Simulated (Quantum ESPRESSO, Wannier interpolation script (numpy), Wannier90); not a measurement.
# Spin Hall response of Au, part 2 of 2

Aim: the intrinsic spin Hall conductivity of Au and its change with filling.

Quantum ESPRESSO and Wannier90; PBE, plane waves, spinors with spin–orbit coupling; Wannier interpolation.

So far. Step 2 (Self-consistent run): The run, held to time reversal, converged; its Fermi energy lies at 20.94 eV on this program's zero.

The database entry behind the starting cell differs from later determinations by our own check (0.1 to 0.3 % short, probably kX units), so it need not match the best structure at ambient conditions.

## (7) Check of the interpolation

Level of this step: PBE plane-wave DFT on spinors with spin-orbit coupling, PseudoDojo norm-conserving fully relativistic potentials; Wannier interpolation (Wannier90).

Before any sum the model is held against the path.

Contents of w.win:

```
(the same file with)
geninterp = true
```

On the command line:

```console
> OMP_NUM_THREADS=1 postw90.x w > geninterp.out
```

The program printed:

```text
[excerpt: banners, tables of k-points and intermediate centres left out]
                                    SYSTEM
                                    ------
                              Lattice Vectors (Ang)
                    a_1     0.000000   2.035000   2.035000
                    a_2     2.035000   0.000000   2.035000
                    a_3     2.035000   2.035000   0.000000
                   Unit Cell Volume:      16.85479  (Ang^3)
                        Reciprocal-Space Vectors (Ang^-1)
                    b_1    -1.543780   1.543780   1.543780
                    b_2     1.543780  -1.543780   1.543780
                    b_3     1.543780   1.543780  -1.543780
 *----------------------------------------------------------------------------*
 |   Site       Fractional Coordinate          Cartesian Coordinate (Ang)     |
 +----------------------------------------------------------------------------+
 | au   1   0.00000   0.00000   0.00000   |    0.00000   0.00000   0.00000    |
 *----------------------------------------------------------------------------*
 *-------------------------------- POSTW90 -----------------------------------*
 |  Number of Wannier Functions               :                18             |
 |  Number of electrons per state             :                 1             |
 |  Scissor shift applied to conduction bands :             0.000             |
 |  Number of valence bands                   :       not defined             |
 |  Fermi energy (eV)                         :             0.000             |
 |  Output verbosity (1=low, 5=high)          :                 1             |
 |  Timing Level (1=low, 5=high)              :                 1             |
 |  Optimisation (0=memory, 3=speed)          :                 3             |
[... cut ...]
 |  Global interpolation k-points defined     :                 F             |
 *----------------------------------------------------------------------------*
 *----------------------------------------------------------------------------*
 *------------------------Generic Band Interpolation--------------------------*
 |  Compute Properties at given k-points      :                 T             |
 |  Calculate band gradients                  :                 F             |
 |  Write data into a single file             :                 T             |
 *----------------------------------------------------------------------------*
 *---------------------------------- K-MESH ----------------------------------*
 +----------------------------------------------------------------------------+
 |                    Distance to Nearest-Neighbour Shells                    |
 |                    ------------------------------------                    |
 |          Shell             Distance (Ang^-1)          Multiplicity         |
 |          -----             -----------------          ------------         |
 +----------------------------------------------------------------------------+
 | The b-vectors are chosen automatically                                     |
 | The following shells are used:                       1                     |
 +----------------------------------------------------------------------------+
 |                        Shell   # Nearest-Neighbours                        |
 |                        -----   --------------------                        |
 |                          1               8                                 |
 +----------------------------------------------------------------------------+
 | Completeness relation is fully satisfied [Eq. (B1), PRB 56, 12847 (1997)]  |
 +----------------------------------------------------------------------------+
 |                  b_k Vectors (Ang^-1) and Weights (Ang^2)                  |
 |                  ----------------------------------------                  |
 |            No.         b_k(x)      b_k(y)      b_k(z)        w_b           |
 |            ---        --------------------------------     --------        |
 +----------------------------------------------------------------------------+
 |                           b_k Directions (Ang^-1)                          |
 |                           -----------------------                          |
 |            No.           x           y           z                         |
 |            ---        --------------------------------                     |
 +----------------------------------------------------------------------------+
 Reading restart information from file w.chk :
 written on   at 21:46:15 ... done
 *---------------------------------------------------------------------------*
 |                      Generic Band Interpolation routines                  |
 *---------------------------------------------------------------------------*
 |                                All done.                                  |
 *---------------------------------------------------------------------------*
 All done: postw90 exiting
```

Hardware: 1 MPI rank of Intel Xeon Platinum 8375C at 2.90GHz (Ice Lake), shared host.

Wannier model against the run's bands. Electronic bands along the path, in eV, zero at the Fermi level; # counts the bands kept:

```csv
point,#3,#4,#5,#6,#7,#8,#9,#10
Γ,-5.28,-5.28,-4.09,-4.09,-2.85,-2.85,-2.85,-2.85
X,-2.14,-2.14,-1.92,-1.92,-0.90,-0.90,0.84,0.84
U,-3.89,-3.89,-2.85,-2.85,-1.80,-1.80,3.97,3.97
K,-3.89,-3.89,-2.85,-2.85,-1.80,-1.80,3.97,3.97
Γ,-5.28,-5.28,-4.09,-4.09,-2.85,-2.85,-2.85,-2.85
L,-4.22,-4.22,-2.19,-2.19,-1.48,-1.48,-1.07,-1.07
```

The same for DFT:

```csv
point,#3,#4,#5,#6,#7,#8,#9,#10
Γ,-5.28,-5.28,-4.09,-4.09,-2.85,-2.85,-2.85,-2.85
X,-2.14,-2.14,-1.92,-1.92,-0.90,-0.90,0.84,0.84
U,-3.90,-3.90,-2.85,-2.85,-1.80,-1.80,3.88,3.88
K,-3.90,-3.90,-2.85,-2.85,-1.80,-1.80,3.88,3.88
Γ,-5.28,-5.28,-4.09,-4.09,-2.85,-2.85,-2.85,-2.85
L,-4.22,-4.22,-2.19,-2.19,-1.48,-1.48,-1.07,-1.07
```

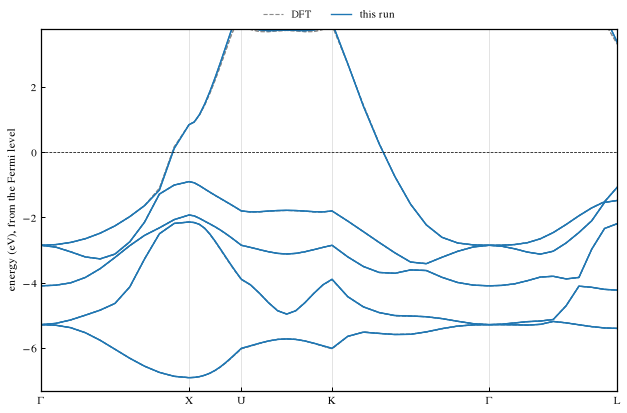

Electronic bands along the path; dashed: DFT.

Numbers from this step:

```yaml
miss_along_the_path_near_the_fermi_energy_r_m_s: 0.0207 eV
miss_along_the_path_near_the_fermi_energy_largest: 0.0558 eV
```

## (8) Sums over the zone

Now the model is summed over the zone. Several meshes show the convergence; the finer ones use the symmetry of the state to skip equivalent points.

A script takes Wannier90's subspace and gauge as they are, with no iterations of its own, and reads the exact spin matrices. Pairs of states closer than 0.02 eV are damped in the spin and orbital sums (the key broadening serves the optics alone). Meshes are rounded to multiples of the Wannier mesh, and the results are averaged over the point group, which imposes its zeros and equalities. 

Contents of berry.in:

```
seed = w
model = wannier90
reduce_mesh = true
fermi_energy = 20.94051
temperature = 300
threads = 4
electrons = 11
meshes = 42 42 42  90 90 90  132 132 132
outer_window = 10.84 58.09
frozen_window = 10.84 23.94
broadening = 0.1
```

On the command line:

```console
> python berry.py berry.in
```

The program printed:

```text
Wannier interpolation of Berry-phase quantities

 bands 38, functions 18, k-points 216 (6 6 6), neighbours 8
 states in the outer window: 32 to 36; frozen: 10 to 12
 subspace: Omega_I = 14.0043 A^2 [...]; least singular value of the projections 1.68e-01; [...]; share on the trial orbitals 0.9959
 total spread 22.8652 A^2
   n      centre (A)                     spread (A^2)
   1    0.0000    0.0000    0.0000     1.6122
   2    0.0000    0.0000    0.0000     1.6122
   3    0.0000    0.0000    0.0000     1.9959
   4    0.0000    0.0000    0.0000     1.9959
   5    0.0000    0.0000    0.0000     1.9959
   6    0.0000    0.0000    0.0000     1.9959
[...]
sums are averaged over 96 operations of the point group (48 with time reversal)
 Fermi level of the model for 11 electrons at 300 K: 21.1108 eV (+170 meV from the typed one)
 model ready after 4 s

 anomalous Hall conductivity at the Fermi level (S/cm)
   mesh            T = 0: yz          zx          xy    |  T: yz          zx          xy       seconds   points summed
   42   42   42          0.0         0.0         0.0  |         0.0         0.0         0.0      10.3     74088
   90   90   90          0.0         0.0         0.0  |         0.0         0.0         0.0       3.8     25920
  132  132  132          0.0         0.0         0.0  |         0.0         0.0         0.0      10.0     70848
 mesh 42 42 42: spin Hall z:xy x:yz y:zx     361.0     361.0     361.0; orbital    -787.0    -787.0    -787.0; Nernst   0.000   0.000   0.000
 mesh 90 90 90: spin Hall z:xy x:yz y:zx     360.8     360.8     360.8; orbital    -786.3    -786.3    -786.3; Nernst   0.000   0.000   0.000
 mesh 132 132 132: spin Hall z:xy x:yz y:zx     360.7     360.7     360.7; orbital    -786.6    -786.6    -786.6; Nernst   0.000   0.000   0.000
 largest part removed by the averaging on the shifted mesh 42 42 42 (noise of model and mesh): ahc 0, shc 0, ohc 1

 at the Fermi level, T = 300 K: states below 11.000, density of states 0.292 /eV a cell
[...]
plasma energies xx yy zz (eV):    8.740    8.740    8.740
[...]
spin Hall conductivity ((hbar/e) S/cm); rows current, columns field
   x         0.0        0.0        0.0
             0.0        0.0      360.7
             0.0     -360.7        0.0
   y         0.0        0.0     -360.7
             0.0        0.0        0.0
           360.7        0.0        0.0
   z         0.0      360.7        0.0
          -360.7        0.0        0.0
             0.0        0.0        0.0
 orbital (atom-centred) Hall conductivity ((hbar/e) S/cm); rows current, columns field
   x         0.0        0.0        0.0
             0.0        0.0     -786.6
             0.0      786.6        0.0
   y         0.0        0.0      786.6
             0.0        0.0        0.0
          -786.6        0.0        0.0
   z         0.0     -786.6        0.0
           786.6        0.0        0.0
             0.0        0.0        0.0
[...]
done after 28 s
```

It took 28 s on 4 threads; peak memory 0.26 GiB; 1.7 min of CPU time.

Counting electrons on the dense mesh moves the Fermi energy by +170 meV from the typed one; the mesh and smearing of the self-consistent run and the miss of the model all enter. All sums of the script use the moved value.

The model follows the run's bands within 1.5 eV of the Fermi energy to 21 meV r.m.s. and 56 meV at worst, inside the 50 and 400 meV that were set as limits.

On the meshes from coarse to fine the spin Hall component z:xy at 300 K reads 361, 361 and 361 (hbar/e) S/cm. The last step changes it by under 1 %, so at the Fermi energy the sum has settled for this model.

T = 300 K, mesh [132, 132, 132]. Table of spin Hall conductivity, z:xy = x:yz = y:zx by shift of the Fermi energy, zero at the neutral filling:

```csv
shift of the Fermi energy (eV),"spin Hall conductivity, z:xy = x:yz = y:zx ((hbar/e) S/cm)"
-1.50,1207
-1.25,874
-1.00,693
-0.75,572
-0.50,482
-0.25,413
0.00,361
0.25,320
0.50,288
0.75,263
1.00,244
1.25,229
1.50,219
```

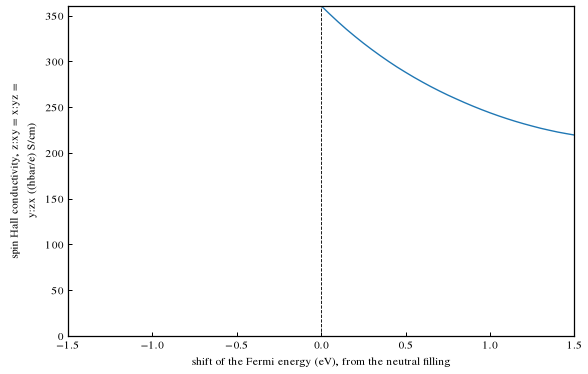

Spin Hall conductivity, z:xy = x:yz = y:zx, plotted against shift of the Fermi energy.

Lorentzian half width 0.1 eV; sound only where both levels lie in the frozen window. Table of interband conductivity, Re xx = Re yy = Re zz by photon energy:

```csv
photon energy (eV),"interband conductivity, Re xx = Re yy = Re zz (S/cm)"
0.000,87
0.500,95
1.000,137
1.500,435
2.000,1564
2.500,2840
3.000,3181
3.500,3616
4.000,3690
4.500,3383
5.000,3322
5.500,3461
6.000,3386
```

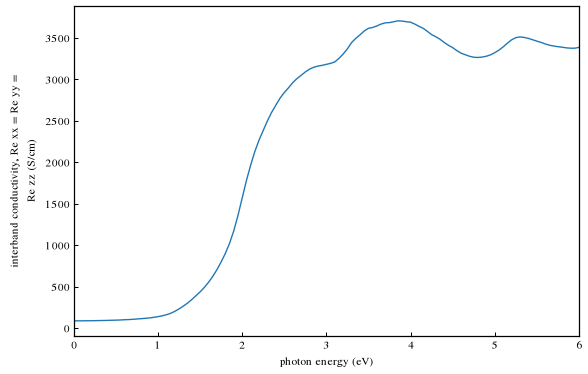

Interband conductivity, Re xx = Re yy = Re zz, plotted against photon energy.

## (9) Spin Hall conductivity by postw90

postw90 gives one component by its own formula, as a check of size and sign.

Contents of w.win:

```
(the same file with)
berry = true
berry_task = shc
shc_method = qiao
berry_kmesh = 30 30 30
shc_alpha = 1
shc_beta = 2
shc_gamma = 3
kubo_adpt_smr = false
kubo_smr_fixed_en_width = 0.1
fermi_energy_min = 19.9405
fermi_energy_max = 21.9405
fermi_energy_step = 0.1
```

On the command line:

```console
> OMP_NUM_THREADS=1 mpirun -n 4 postw90.x w > shc.out
```

The program printed:

```text
[excerpt: banners, tables of k-points and intermediate centres left out]
                                    SYSTEM
                                    ------
                              Lattice Vectors (Ang)
                    a_1     0.000000   2.035000   2.035000
                    a_2     2.035000   0.000000   2.035000
                    a_3     2.035000   2.035000   0.000000
                   Unit Cell Volume:      16.85479  (Ang^3)
                        Reciprocal-Space Vectors (Ang^-1)
                    b_1    -1.543780   1.543780   1.543780
                    b_2     1.543780  -1.543780   1.543780
                    b_3     1.543780   1.543780  -1.543780
 *----------------------------------------------------------------------------*
 |   Site       Fractional Coordinate          Cartesian Coordinate (Ang)     |
 +----------------------------------------------------------------------------+
 | au   1   0.00000   0.00000   0.00000   |    0.00000   0.00000   0.00000    |
 *----------------------------------------------------------------------------*
 *-------------------------------- POSTW90 -----------------------------------*
 |  Number of Wannier Functions               :                18             |
 |  Number of electrons per state             :                 1             |
 |  Scissor shift applied to conduction bands :             0.000             |
 |  Number of valence bands                   :       not defined             |
 |  Fermi energy     :      21 steps from   19.941 to   21.941 eV             |
 |  Output verbosity (1=low, 5=high)          :                 1             |
 |  Timing Level (1=low, 5=high)              :                 1             |
 |  Optimisation (0=memory, 3=speed)          :                 3             |
[... cut ...]
 +----------------------------------------------------------------------------+
 | Completeness relation is fully satisfied [Eq. (B1), PRB 56, 12847 (1997)]  |
 +----------------------------------------------------------------------------+
 |                  b_k Vectors (Ang^-1) and Weights (Ang^2)                  |
 |                  ----------------------------------------                  |
 |            No.         b_k(x)      b_k(y)      b_k(z)        w_b           |
 |            ---        --------------------------------     --------        |
 +----------------------------------------------------------------------------+
 |                           b_k Directions (Ang^-1)                          |
 |                           -----------------------                          |
 |            No.           x           y           z                         |
 |            ---        --------------------------------                     |
 +----------------------------------------------------------------------------+
 Reading restart information from file w.chk :
 written on   at 21:46:15 ... done
 Reading overlaps from w.mmn in get_AA_R
 Reading spin matrices from w.spn in get_SS_R : Created
 Reading spin matrices from w.spn in get_SHC_R : Created
 Reading overlaps from w.mmn in get_SHC_R
 Properties calculated in module  b e r r y
   * Spin Hall Conductivity
     Qiao's SHC (Phys.Rev.B 98.214402)
     Fermi energy scan
 Calculation started
 Interpolation grid: 30 30 30
 Using fixed smearing
       fixed smearing width    0.100 eV
 Output data files related to Spin Hall conductivity:
   * w-shc-fermiscan.dat
 All done: postw90 exiting
```

T = 0 K, mesh [30, 30, 30]. Table of spin Hall conductivity, z:xy by shift of the Fermi energy, zero at the Fermi energy typed for the model:

```csv
shift of the Fermi energy (eV),"spin Hall conductivity, z:xy ((hbar/e) S/cm)"
-1.000,759
-0.900,681
-0.800,624
-0.700,527
-0.600,509
-0.500,466
-0.400,428
-0.300,396
-0.200,364
-0.100,343
0.000,306
0.100,283
0.200,270
0.300,254
0.400,231
0.500,217
0.600,200
0.700,187
0.800,175
0.900,164
1.000,154
```

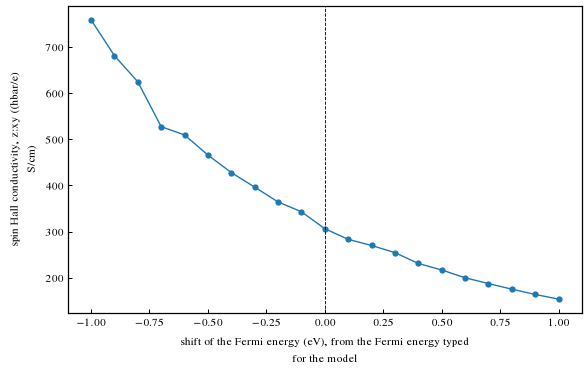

Spin Hall conductivity, z:xy against shift of the Fermi energy.

The scan is centred on the Fermi energy typed for the model. At zero temperature and on this coarse mesh it is a rough check: at zero shift it gives 306, and the dense sum at 300 K gave 361 for this component, at a Fermi energy moved by +170 meV. The two also damp close pairs of states differently (0.1 and 0.02 eV), which matters where spin–orbit splittings are that small.

## (10) Size in conductance quanta

The volume an atom is 16.85 Å³, and its cube root, d = 2.56 Å, serves as a length scale. One conductance quantum over that length gives (e²/h)/d = 3.874×10⁻⁵ S / 2.56×10⁻⁸ cm = 1513 S/cm. The computed 361 (ħ/e) × S/cm is 0.24 of that. For a sample with a resistivity of 50 μΩ cm (σ = 2×10⁴ S/cm, a value assumed for the example) the spin Hall angle, θ = (2e/ħ) σ_s/σ, would be 2 × 361/20000 = 3.6 %; authors who leave out the factor 2 quote half of that.

## (11) Summary of results

| Property | Result |
| --- | --- |
| spin Hall conductivity z:xy (spin:current,field) at 300 K | 361 (hbar/e) S/cm |
| Wannier functions | 18, miss along the path 21 meV r.m.s. near the Fermi energy |

What this shows: The spin Hall conductivity z:xy is 361 (hbar/e) S/cm. Along the transition series the intrinsic spin Hall conductivity tends to be negative up to about seven s and d electrons an atom and positive beyond, following the sign of L·S. This crystal has 11, and its sign follows the trend. Only the intrinsic part is computed; wherever there are carriers, scattering adds side-jump and skew parts of either sign.

[Logs and program files are shortened in this print: banners, set-up blocks, solver, clock and traceback lines can be left out without a mark of their own.]

[Logs are printed without paths, hosts, clocks, repeated set-up lines and the standing remarks that a program may print on its own settings, such as how far it seeks lower states.]

[Hosts, paths, dates, database ids (printed as entryN), source tags and the programs' standing remarks are cut or masked in the printed files.]

[Where a cell is said to come from a database of computed structures, the database is the Materials Project.]

[Lattice constants of own cells that a recipe calls measured were typed without a cited source.]

[This study's Quantum ESPRESSO runs used version 7.5.]
